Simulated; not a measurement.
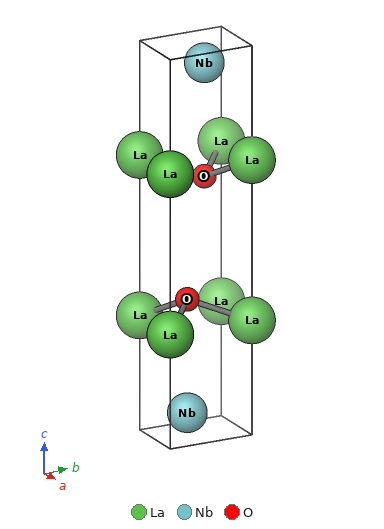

An orthographic ball-and-stick view of the structure, slightly off an axis. The frame is the conventional unit cell; atoms at its boundary are shown with their periodic copies. Cell: a = 3.69 Å, b = 3.69 Å, c = 12.56 Å, α = 90.00°, β = 90.00°, γ = 120.00°.

The structure was taken from a structure type filled with these elements by a generator (whether the compound takes this form wasn't checked). Earlier steps of the study, as a rule a relaxation of our own, may have changed the cell and positions, so they can lie some per cent off the listed ones. The program was used for an electronic-structure calculation on it.

> Summary of the structure:

The stoichiometry is LaNbO. The symmetry is that of P-3m1 (No. 164), on a primitive hexagonal lattice. The cell comprises 2 formula units: 2 La, 2 Nb, 2 O. Each La atom is coordinated by three O in a trigonal pyramidal arrangement at about 2.3 Å. The Nb atoms are each bonded to three Nb in a trigonal pyramidal arrangement at about 2.7 Å. The neighbours of O are three La in a trigonal pyramidal arrangement at about 2.3 Å. The bonds build LaO and Nb layers parallel to (001).

Computed with DFT PBE, scalar-relativistic, plane waves, PAW. Settings: wavefunction cutoff 420 eV, the zone sampled with 12×12×4 points, Gaussian smearing of 0.1 eV, no spin polarisation.

> Metal or not?

A metal: bands cross the Fermi level.

> What net charge does each kind of atom have (Bader)?

La +1.63 e; Nb -0.33 e; O -1.30 e.

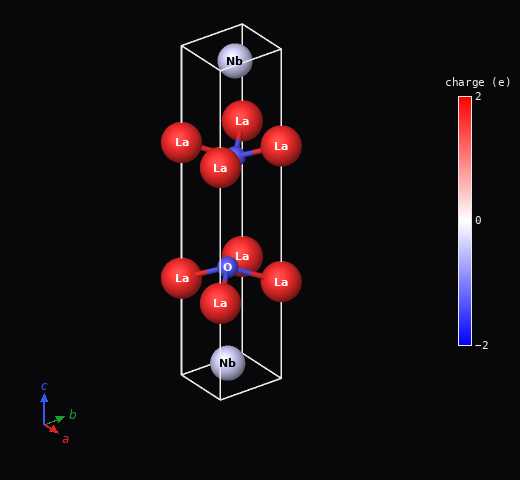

The atoms coloured by those charges. The run's cell of 6 atoms is drawn.

> Is the structure in equilibrium?

Yes. The largest force is 0.01 eV/Å. The pressure is 0.0 GPa, close to zero.

Time and hardware: the PBE single point behind this (6 atoms in its input) took 4.8 min of wall time on one thread of AMD EPYC (Zen 3), with a peak memory of 0.81 GiB. Launch command: `dft run input.yaml --threads 1 --pin off --max-ram 2560MiB --backend cpu --events-out ev --progress --plain --runs-dir out`. The host was shared with other jobs. The program was a development build.
